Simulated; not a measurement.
# NaO+ (triplet): the correlation ladder at distance O1–Na2 = 2.223 Å, cc-pVDZ

Aim: climb from Hartree-Fock through coupled cluster and multireference methods for NaO+ (triplet) at one geometry and basis, and see what each rung misses.

Program: an electronic-structure code, Gaussian basis. Level of theory: cc-pVDZ, core rule «outside noble gas», up to 6 orbitals frozen. These are calculated values, not measurements.

To be run: UHF; CCSD(T) on ROHF; CCSD(T) on UHF; BCCD(T) on ROHF; CISD as a restricted active space (open shells left free, so some higher excitations enter); CCSDT(Q) on ROHF; CCSDT(Q) on UHF; CASSCF and MRCISD+Q, 4 electrons in 4 orbitals; CASSCF and NEVPT2, 4 electrons in 4 orbitals; Full CI.

79 further runs of the same task are left out: 65 for a known fault of the program, 11 that didn't finish, 3 set aside as unsound or not needed. Runs told in other sessions of the task aren't counted.

### Step 1. The geometry

The geometry derives from a PBE0/def2-TZVP stationary point (not a proven minimum). One bond is set to the value named and the two fragments are kept rigid.

2 atoms, charge 1, spin multiplicity 3.

Atoms are counted from 1 here; the program's logs count them from 0.

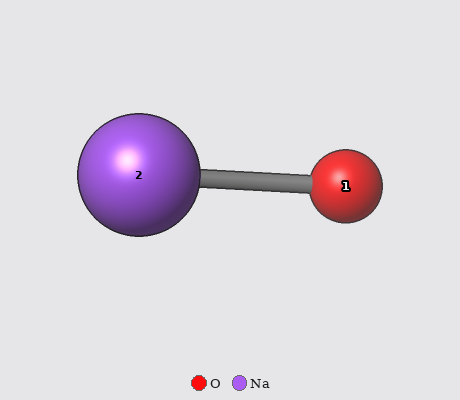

The geometry (oxygen red, sodium purple); atoms are numbered from 1 in the order of the file.

In the tables R marks a restricted open-shell determinant and U an unrestricted one; 'pair' is the active space of 4 electrons in 4 orbitals; energies count from the table's Hartree-Fock row.

### Step 2. UHF

in.yaml reads:

```yaml
crystal:
  periodic: [false, false, false]
  atoms:
    - {symbol: O, position_ang: [0.000000, 0.000000, 0.000000]}
    - {symbol: Na, position_ang: [0.000000, 0.000000, 2.223000]}
basis:
  gaussian: {orbitals: cc-pVDZ}
total_charge: 1
magnetization: {spin_polarized: true, initial_magnetization: 2}
hamiltonian: {xc: hf}
output: {orbitals: {seedname: orbitals}}
```

On the command line:

```sh
$ dft run in.yaml --threads 1 --pin off --events-out ev --progress --plain --max-ram 2393MiB
```

The program printed:

```text
Functional definition: HF
  name "HF"
  cite "Fock, Z. Phys. 61, 126 (1930) doi:10.1007/BF01340294"
  parent pbe
  exchange = exact_x
  correlation = 0
297 factors; integrals over basis functions are off by at most 6.3e-4 eV
mean field evaluation 1: about -6433.3300 eV, gradient 1.9e1 eV
mean field evaluation 2: about -6433.3353 eV, gradient 1.9e1 eV
mean field evaluation 4: about -6434.7128 eV, gradient 5.5e-1 eV
mean field evaluation 8: about -6434.7144 eV, gradient 2.3e-4 eV
mean field evaluation 16: about -6434.5552 eV, gradient 1.2e0 eV
mean field evaluation 32: about -6434.3925 eV, gradient 5.4e-1 eV
mean field -6434.71442129 eV, -236.4713933763 hartree, gradient 9.7e-6 eV, S^2 2.006239; 3 other end points of the search recorded, 0 dependent functions left out
reference -6434.71442129 eV, -236.4713933763 hartree; 10, 8 occupied and 22, 24 virtual orbitals, 297 factors
Total energy: -6434.71442129 eV, -236.4713933763 hartree
```

Wall time 0.27 s (1 thread of Intel Xeon at 2.60GHz, shared host).

From the report: ⟨S²⟩ of the determinant 2.006 (pure triplet: 2.00).

### Step 3. CCSD(T) on ROHF

in.yaml reads:

```yaml
crystal:
  periodic: [false, false, false]
  atoms:
    - {symbol: O, position_ang: [0.000000, 0.000000, 0.000000]}
    - {symbol: Na, position_ang: [0.000000, 0.000000, 2.223000]}
basis:
  gaussian: {orbitals: cc-pVDZ}
total_charge: 1
magnetization: {spin_polarized: false, initial_magnetization: 2}
correlation: {method: ccsd_t, electrons: outside_noble_gas}
```

Same command.

The program printed:

```text
Functional definition: HF
  name "HF"
  cite "Fock, Z. Phys. 61, 126 (1930) doi:10.1007/BF01340294"
  parent pbe
  exchange = exact_x
  correlation = 0
297 factors; integrals over basis functions are off by at most 6.3e-4 eV
mean field evaluation 1: about -6433.4731 eV, gradient 2.3e1 eV
mean field evaluation 2: about -6433.4780 eV, gradient 2.3e1 eV
mean field evaluation 4: about -6434.5674 eV, gradient 1.5e0 eV
mean field evaluation 8: about -6434.5758 eV, gradient 2.1e-4 eV
mean field evaluation 16: about -6434.5744 eV, gradient 3.6e-1 eV
mean field evaluation 32: about -6434.5734 eV, gradient 9.5e-2 eV
mean field evaluation 64: about -6434.2604 eV, gradient 1.8e-3 eV
mean field evaluation 96: about -6434.5757 eV, gradient 1.1e-1 eV
mean field -6434.57583011 eV, -236.4663002445 hartree, gradient 1.2e-6 eV, S^2 2.000000; 7 other end points of the search recorded, 0 dependent functions left out
mean field evaluation 128: about -6434.6057 eV, gradient 4.8e-1 eV
determinant -6434.57583011 eV, -236.4663002445 hartree, with singles and doubles -6437.91189301 eV, -236.5888982949 hartree
determinant -6434.26036329 eV, -236.4547070526 hartree, with singles and doubles -6437.59640980 eV, -236.5773045005 hartree
determinant -6434.57583011 eV, -236.4663002445 hartree, with singles and doubles -6437.93939131 eV, -236.5899088387 hartree
determinant -6434.26036329 eV, -236.4547070526 hartree, with singles and doubles -6437.62424938 eV, -236.5783275862 hartree
mean field evaluation 160: about -6434.5758 eV, gradient 2.5e-6 eV
6 core orbitals not correlated: weight in the atoms' cores, before any rotation towards them, 0.990 or more for the frozen orbitals, at most 0.010 for the correlated occupied ones
reference -6434.57583011 eV, -236.4663002445 hartree; 4, 2 occupied and 22, 24 virtual orbitals, 297 factors
second order -2.84334315 eV of doubles, -0.09708804 eV of singles
cycle   1  -3.36356090 eV  change    3.0e-7 eV  update   3.1e-6
perturbative correction -0.02651273 eV, -0.0009743248 hartree
Total energy: -6437.96590374 eV, -236.5908831524 hartree
```

It took 0.97 s on 1 thread of Intel Xeon at 2.60GHz, shared host.

From the report: correlation -3.3901 eV; T1 0.015; largest double amplitude 0.05.

### Step 4. CCSD(T) on UHF

Changes to in.yaml since step 3:

```diff
@@ -8,3 +8,3 @@
 total_charge: 1
-magnetization: {spin_polarized: false, initial_magnetization: 2}
+magnetization: {spin_polarized: true, initial_magnetization: 2}
 correlation: {method: ccsd_t, electrons: outside_noble_gas}
```

Same command.

The program printed:

```text
Functional definition: HF
  name "HF"
  cite "Fock, Z. Phys. 61, 126 (1930) doi:10.1007/BF01340294"
  parent pbe
  exchange = exact_x
  correlation = 0
297 factors; integrals over basis functions are off by at most 6.3e-4 eV
mean field evaluation 1: about -6433.3300 eV, gradient 1.9e1 eV
mean field evaluation 2: about -6433.3353 eV, gradient 1.9e1 eV
mean field evaluation 4: about -6434.7128 eV, gradient 5.5e-1 eV
mean field evaluation 8: about -6434.7144 eV, gradient 2.3e-4 eV
mean field evaluation 16: about -6429.3264 eV, gradient 1.9e1 eV
mean field evaluation 32: about -6434.7136 eV, gradient 1.2e-1 eV
mean field evaluation 64: about -6434.3925 eV, gradient 5.4e-1 eV
mean field evaluation 96: about -6434.7144 eV, gradient 6.0e-2 eV
mean field -6434.71442129 eV, -236.4713933763 hartree, gradient 9.9e-7 eV, S^2 2.006239; 7 other end points of the search recorded, 0 dependent functions left out
determinant -6434.71442129 eV, -236.4713933763 hartree, with singles and doubles -6437.91636380 eV, -236.5890625931 hartree
determinant -6434.39470943 eV, -236.4596441823 hartree, with singles and doubles -6437.60102774 eV, -236.5774742066 hartree
determinant -6434.71442129 eV, -236.4713933763 hartree, with singles and doubles -6437.94199201 eV, -236.5900044127 hartree
determinant -6434.39470943 eV, -236.4596441823 hartree, with singles and doubles -6437.62680332 eV, -236.5784214417 hartree
6 core orbitals not correlated: weight in the atoms' cores, before any rotation towards them, 0.989 or more for the frozen orbitals, at most 0.011 for the correlated occupied ones
reference -6434.71442129 eV, -236.4713933763 hartree; 4, 2 occupied and 22, 24 virtual orbitals, 297 factors
second order -2.80773019 eV of doubles, -0.00000000 eV of singles
cycle   1  -3.22757022 eV  change    5.0e-7 eV  update   3.5e-6
perturbative correction -0.02581725 eV, -0.0009487666 hartree
Total energy: -6437.96780877 eV, -236.5909531608 hartree
```

Wall time 0.94 s (1 thread of Intel Xeon at 2.60GHz, shared host).

From the report: ⟨S²⟩ of the determinant 2.006 (pure triplet: 2.00); correlation -3.2534 eV; T1 0.007; largest double amplitude 0.05.

### Step 5. BCCD(T) on ROHF

Changes to in.yaml since step 4:

```diff
@@ -8,3 +8,3 @@
 total_charge: 1
-magnetization: {spin_polarized: true, initial_magnetization: 2}
-correlation: {method: ccsd_t, electrons: outside_noble_gas}
+magnetization: {spin_polarized: false, initial_magnetization: 2}
+correlation: {method: bccd_t, electrons: outside_noble_gas}
```

Same command.

The program printed:

```text
Functional definition: HF
  name "HF"
  cite "Fock, Z. Phys. 61, 126 (1930) doi:10.1007/BF01340294"
  parent pbe
  exchange = exact_x
  correlation = 0
297 factors; integrals over basis functions are off by at most 6.3e-4 eV
mean field evaluation 1: about -6433.4731 eV, gradient 2.3e1 eV
mean field evaluation 2: about -6433.4780 eV, gradient 2.3e1 eV
mean field evaluation 4: about -6434.5674 eV, gradient 1.5e0 eV
mean field evaluation 8: about -6434.5758 eV, gradient 2.1e-4 eV
mean field evaluation 16: about -6434.5744 eV, gradient 3.6e-1 eV
mean field evaluation 32: about -6434.5734 eV, gradient 9.5e-2 eV
mean field evaluation 64: about -6434.2604 eV, gradient 1.8e-3 eV
mean field evaluation 96: about -6434.5757 eV, gradient 1.1e-1 eV
mean field -6434.57583011 eV, -236.4663002445 hartree, gradient 1.2e-6 eV, S^2 2.000000; 7 other end points of the search recorded, 0 dependent functions left out
mean field evaluation 128: about -6434.6057 eV, gradient 4.8e-1 eV
determinant -6434.57583011 eV, -236.4663002445 hartree, with singles and doubles -6437.91189301 eV, -236.5888982949 hartree
determinant -6434.26036329 eV, -236.4547070526 hartree, with singles and doubles -6437.59640980 eV, -236.5773045005 hartree
determinant -6434.57583011 eV, -236.4663002445 hartree, with singles and doubles -6437.93939131 eV, -236.5899088387 hartree
determinant -6434.26036329 eV, -236.4547070526 hartree, with singles and doubles -6437.62424938 eV, -236.5783275862 hartree
mean field evaluation 160: about -6434.5758 eV, gradient 2.5e-6 eV
6 core orbitals not correlated: weight in the atoms' cores, before any rotation towards them, 0.990 or more for the frozen orbitals, at most 0.010 for the correlated occupied ones
reference -6434.57583011 eV, -236.4663002445 hartree; 4, 2 occupied and 22, 24 virtual orbitals, 297 factors
second order -2.84334315 eV of doubles, -0.09708804 eV of singles
cycle   1  -3.36338777 eV  change    1.7e-4 eV  update   2.3e-3
cycle   2  -3.36282218 eV  change    5.7e-4 eV  update   6.2e-4
cycle   3  -3.36262802 eV  change    1.9e-4 eV  update   2.9e-4
cycle   4  -3.36259628 eV  change    3.2e-5 eV  update   6.1e-5
cycle   5  -3.36258413 eV  change    1.2e-5 eV  update   2.6e-5
cycle   6  -3.36257566 eV  change    8.5e-6 eV  update   1.0e-5
cycle   7  -3.36257378 eV  change    1.9e-6 eV  update   4.5e-6
perturbative correction -0.02754889 eV, -0.0010124030 hartree
Total energy: -6437.96595279 eV, -236.5908849548 hartree
```

It took 1.2 s on 1 thread of Intel Xeon at 2.60GHz, shared host.

From the report: correlation -3.3901 eV; largest double amplitude 0.05.

### Step 6. CISD as a restricted active space (open shells left free, so some higher excitations enter)

Changes to in.yaml since step 5:

```diff
@@ -9,2 +9,2 @@
 magnetization: {spin_polarized: false, initial_magnetization: 2}
-correlation: {method: bccd_t, electrons: outside_noble_gas}
+correlation: {active_space: {ras: {orbitals: [2, 2, 22], electrons: 6, max_holes: 2, max_particles: 2}, fixed_orbitals: true}}
```

Same command.

The program printed:

```text
Functional definition: HF
  name "HF"
  cite "Fock, Z. Phys. 61, 126 (1930) doi:10.1007/BF01340294"
  parent pbe
  exchange = exact_x
  correlation = 0
297 factors; integrals over basis functions are off by at most 6.3e-4 eV
mean field evaluation 1: about -6433.4731 eV, gradient 2.3e1 eV
mean field evaluation 2: about -6433.4780 eV, gradient 2.3e1 eV
mean field evaluation 4: about -6434.5674 eV, gradient 1.5e0 eV
mean field evaluation 8: about -6434.5758 eV, gradient 2.1e-4 eV
mean field evaluation 16: about -6434.2604 eV, gradient 9.3e-5 eV
mean field evaluation 32: about -6434.5741 eV, gradient 3.9e-1 eV
mean field -6434.57583011 eV, -236.4663002445 hartree, gradient 1.2e-6 eV, S^2 2.000000; 7 other end points of the search recorded, 0 dependent functions left out
reference -6434.57583011 eV, -236.4663002445 hartree; 10, 8 occupied and 22, 24 virtual orbitals, 297 factors
state -6437.88508891 eV, -236.5879132623 hartree
Total energy: -6437.88508891 eV, -236.5879132623 hartree
```

Run time: 0.78 s. Hardware: 1 thread of Intel Xeon at 2.60GHz, shared host.

From the report: 5,020 determinants.

### Step 7. CCSDT(Q) on ROHF

Changes to in.yaml since step 6:

```diff
@@ -9,2 +9,2 @@
 magnetization: {spin_polarized: false, initial_magnetization: 2}
-correlation: {active_space: {ras: {orbitals: [2, 2, 22], electrons: 6, max_holes: 2, max_particles: 2}, fixed_orbitals: true}}
+correlation: {method: ccsdt_q, electrons: outside_noble_gas}
```

Launched as before.

The program printed:

```text
Functional definition: HF
  name "HF"
  cite "Fock, Z. Phys. 61, 126 (1930) doi:10.1007/BF01340294"
  parent pbe
  exchange = exact_x
  correlation = 0
534 factors; integrals over basis functions are off by at most 1.5e-7 eV
mean field evaluation 1: about -6433.4386 eV, gradient 2.3e1 eV
mean field evaluation 2: about -6433.5149 eV, gradient 2.2e1 eV
mean field evaluation 4: about -6434.5571 eV, gradient 1.5e0 eV
mean field evaluation 8: about -6434.5757 eV, gradient 1.3e-1 eV
mean field evaluation 16: about -6434.3311 eV, gradient 8.0e0 eV
mean field evaluation 32: about -6434.2872 eV, gradient 4.0e-1 eV
mean field evaluation 64: about -6434.2604 eV, gradient 8.9e-5 eV
mean field evaluation 96: about -6433.1508 eV, gradient 2.3e1 eV
mean field evaluation 128: about -6434.5592 eV, gradient 1.6e0 eV
mean field -6434.57584853 eV, -236.4663009212 hartree, gradient 1.8e-6 eV, S^2 2.000000; 9 other end points of the search recorded, 0 dependent functions left out
mean field evaluation 160: about -6434.7144 eV, gradient 9.3e-3 eV
mean field evaluation 192: about -6434.3947 eV, gradient 6.9e-3 eV
determinant -6434.57584853 eV, -236.4663009212 hartree, with singles and doubles -6437.91191650 eV, -236.5888991580 hartree
determinant -6434.26039065 eV, -236.4547080580 hartree, with singles and doubles -6437.59644307 eV, -236.5773057231 hartree
determinant -6434.57584853 eV, -236.4663009212 hartree, with singles and doubles -6437.93941428 eV, -236.5899096827 hartree
determinant -6434.26039065 eV, -236.4547080580 hartree, with singles and doubles -6437.62428208 eV, -236.5783287880 hartree
mean field evaluation 224: about -6434.5758 eV, gradient 2.5e-6 eV
6 core orbitals not correlated: weight in the atoms' cores, before any rotation towards them, 0.990 or more for the frozen orbitals, at most 0.010 for the correlated occupied ones
reference -6434.57584853 eV, -236.4663009212 hartree; 4, 2 occupied and 22, 24 virtual orbitals, 534 factors
second order -2.84335157 eV of doubles, -0.09708784 eV of singles
cycle   1  -3.27937981 eV  change   -3.4e-1 eV  update   2.9e-2
cycle   2  -3.37743758 eV  change   -9.8e-2 eV  update   1.0e-2
cycle   3  -3.39456213 eV  change   -1.7e-2 eV  update   4.9e-3
cycle   4  -3.39433520 eV  change    2.3e-4 eV  update   2.3e-3
cycle   5  -3.39359758 eV  change    7.4e-4 eV  update   1.2e-3
cycle   6  -3.39394101 eV  change   -3.4e-4 eV  update   6.6e-4
cycle   7  -3.39440512 eV  change   -4.6e-4 eV  update   3.6e-4
cycle   8  -3.39450370 eV  change   -9.9e-5 eV  update   1.7e-4
cycle   9  -3.39444767 eV  change    5.6e-5 eV  update   7.9e-5
cycle  10  -3.39441684 eV  change    3.1e-5 eV  update   3.7e-5
cycle  11  -3.39440966 eV  change    7.2e-6 eV  update   2.0e-5
cycle  12  -3.39441930 eV  change   -9.6e-6 eV  update   1.0e-5
cycle  13  -3.39442582 eV  change   -6.5e-6 eV  update   5.8e-6
cycle  14  -3.39442845 eV  change   -2.6e-6 eV  update   3.8e-6
cycle  15  -3.39442881 eV  change   -3.5e-7 eV  update   2.2e-6
cycle  16  -3.39442885 eV  change   -4.4e-8 eV  update   1.6e-6
cycle  17  -3.39442883 eV  change    1.8e-8 eV  update   1.1e-6
cycle  18  -3.39442886 eV  change   -2.4e-8 eV  update   5.8e-7
perturbative correction -0.00177618 eV, -0.0000652733 hartree
Total energy: -6437.97205356 eV, -236.5911091542 hartree
```

Wall time 4.3 s (1 thread of Intel Xeon at 2.60GHz, shared host).

From the report: correlation -3.3962 eV; T1 0.015; largest double amplitude 0.05.

### Step 8. CCSDT(Q) on UHF

Changes to in.yaml since step 7:

```diff
@@ -8,3 +8,3 @@
 total_charge: 1
-magnetization: {spin_polarized: false, initial_magnetization: 2}
+magnetization: {spin_polarized: true, initial_magnetization: 2}
 correlation: {method: ccsdt_q, electrons: outside_noble_gas}
```

Launched as before.

The program printed:

```text
Functional definition: HF
  name "HF"
  cite "Fock, Z. Phys. 61, 126 (1930) doi:10.1007/BF01340294"
  parent pbe
  exchange = exact_x
  correlation = 0
534 factors; integrals over basis functions are off by at most 1.5e-7 eV
mean field evaluation 1: about -6433.2803 eV, gradient 2.0e1 eV
mean field evaluation 2: about -6433.3888 eV, gradient 1.9e1 eV
mean field evaluation 4: about -6434.6981 eV, gradient 5.5e-1 eV
mean field evaluation 8: about -6434.7144 eV, gradient 2.3e-4 eV
mean field evaluation 16: about -6433.2803 eV, gradient 2.0e1 eV
mean field evaluation 32: about -6434.4205 eV, gradient 8.4e-1 eV
mean field evaluation 64: about -6434.6934 eV, gradient 2.2e0 eV
mean field evaluation 96: about -6434.3708 eV, gradient 1.3e0 eV
mean field evaluation 128: about -6434.3947 eV, gradient 8.0e-6 eV
mean field -6434.71443951 eV, -236.4713940459 hartree, gradient 1.0e-6 eV, S^2 2.006239; 9 other end points of the search recorded, 0 dependent functions left out
determinant -6434.71443951 eV, -236.4713940459 hartree, with singles and doubles -6437.91638757 eV, -236.5890634668 hartree
determinant -6434.39473676 eV, -236.4596451867 hartree, with singles and doubles -6437.60106101 eV, -236.5774754294 hartree
determinant -6434.71443951 eV, -236.4713940459 hartree, with singles and doubles -6437.94201502 eV, -236.5900052581 hartree
determinant -6434.39473676 eV, -236.4596451867 hartree, with singles and doubles -6437.62683609 eV, -236.5784226463 hartree
6 core orbitals not correlated: weight in the atoms' cores, before any rotation towards them, 0.989 or more for the frozen orbitals, at most 0.011 for the correlated occupied ones
reference -6434.71443951 eV, -236.4713940459 hartree; 4, 2 occupied and 22, 24 virtual orbitals, 534 factors
second order -2.80773844 eV of doubles, -0.00000000 eV of singles
cycle   1  -3.13831642 eV  change   -3.3e-1 eV  update   2.9e-2
cycle   2  -3.23698637 eV  change   -9.9e-2 eV  update   1.0e-2
cycle   3  -3.25669691 eV  change   -2.0e-2 eV  update   5.0e-3
cycle   4  -3.25751712 eV  change   -8.2e-4 eV  update   2.4e-3
cycle   5  -3.25687139 eV  change    6.5e-4 eV  update   1.2e-3
cycle   6  -3.25714895 eV  change   -2.8e-4 eV  update   6.9e-4
cycle   7  -3.25755917 eV  change   -4.1e-4 eV  update   3.7e-4
cycle   8  -3.25764773 eV  change   -8.9e-5 eV  update   1.7e-4
cycle   9  -3.25760106 eV  change    4.7e-5 eV  update   8.4e-5
cycle  10  -3.25756919 eV  change    3.2e-5 eV  update   3.9e-5
cycle  11  -3.25756216 eV  change    7.0e-6 eV  update   2.0e-5
cycle  12  -3.25757229 eV  change   -1.0e-5 eV  update   1.0e-5
cycle  13  -3.25757875 eV  change   -6.5e-6 eV  update   5.9e-6
cycle  14  -3.25758196 eV  change   -3.2e-6 eV  update   3.9e-6
cycle  15  -3.25758235 eV  change   -3.9e-7 eV  update   2.3e-6
cycle  16  -3.25758241 eV  change   -5.3e-8 eV  update   1.6e-6
cycle  17  -3.25758244 eV  change   -3.4e-8 eV  update   1.0e-6
cycle  18  -3.25758244 eV  change   -1.1e-9 eV  update   6.3e-7
perturbative correction -0.00181038 eV, -0.0000665302 hartree
Total energy: -6437.97383233 eV, -236.5911745228 hartree
```

It took 3.8 s on 1 thread of Intel Xeon at 2.60GHz, shared host.

From the report: ⟨S²⟩ of the determinant 2.006 (pure triplet: 2.00); correlation -3.2594 eV; T1 0.006; largest double amplitude 0.05.

### Step 9. CASSCF and MRCISD+Q, 4 electrons in 4 orbitals

in.yaml reads:

```yaml
crystal:
  periodic: [false, false, false]
  atoms:
    - {symbol: O, position_ang: [0.000000, 0.000000, 0.000000]}
    - {symbol: Na, position_ang: [0.000000, 0.000000, 2.223000]}
basis:
  gaussian: {orbitals: cc-pVDZ}
total_charge: 1
magnetization: {spin_polarized: false, initial_magnetization: 2}
correlation: {method: fic_mrcisd_q, electrons: outside_noble_gas, active_space: {window: {electrons: 4, orbitals: 4}}}
```

Launched as before.

The program printed:

```text
Functional definition: HF
  name "HF"
  cite "Fock, Z. Phys. 61, 126 (1930) doi:10.1007/BF01340294"
  parent pbe
  exchange = exact_x
  correlation = 0
297 factors; integrals over basis functions are off by at most 6.3e-4 eV
mean field evaluation 1: about -6433.4731 eV, gradient 2.3e1 eV
mean field evaluation 2: about -6433.4780 eV, gradient 2.3e1 eV
mean field evaluation 4: about -6434.5674 eV, gradient 1.5e0 eV
mean field evaluation 8: about -6434.5758 eV, gradient 2.1e-4 eV
mean field evaluation 16: about -6434.2604 eV, gradient 9.3e-5 eV
mean field evaluation 32: about -6434.5741 eV, gradient 3.9e-1 eV
mean field -6434.57583011 eV, -236.4663002445 hartree, gradient 1.2e-6 eV, S^2 2.000000; 7 other end points of the search recorded, 0 dependent functions left out
reference -6434.57583011 eV, -236.4663002445 hartree; 10, 8 occupied and 22, 24 virtual orbitals, 297 factors
state -6434.93285211 eV, -236.4794205607 hartree
contracted CI cycle   1: correlation 0.00000000 eV, 0.0000000000 hartree, residual 1.90e1 eV
contracted CI cycle   2: correlation -2.89919879 eV, -0.1065435904 hartree, residual 2.68e0 eV
contracted CI cycle   3: correlation -2.96668666 eV, -0.1090237239 hartree, residual 5.10e-1 eV
contracted CI cycle   4: correlation -2.96963232 eV, -0.1091319747 hartree, residual 1.36e-1 eV
contracted CI cycle   5: correlation -2.96989278 eV, -0.1091415464 hartree, residual 4.69e-2 eV
contracted CI cycle   6: correlation -2.96992156 eV, -0.1091426041 hartree, residual 1.41e-2 eV
contracted CI cycle   7: correlation -2.96992415 eV, -0.1091426994 hartree, residual 4.33e-3 eV
contracted CI cycle   8: correlation -2.96992441 eV, -0.1091427090 hartree, residual 1.47e-3 eV
contracted CI cycle   9: correlation -2.96992444 eV, -0.1091427102 hartree, residual 5.45e-4 eV
state -6434.93285211 eV, -236.4794205607 hartree; corrected -6437.98502343 eV, -236.5915857881 hartree
Total energy: -6437.98502343 eV, -236.5915857881 hartree
```

Run time: 0.72 s. Hardware: 1 thread of Intel Xeon at 2.60GHz, shared host.

From the report: 10 determinants; active occupations 1.99, 1.00, 1.00, 0.01.

[end of part 1 of 2]
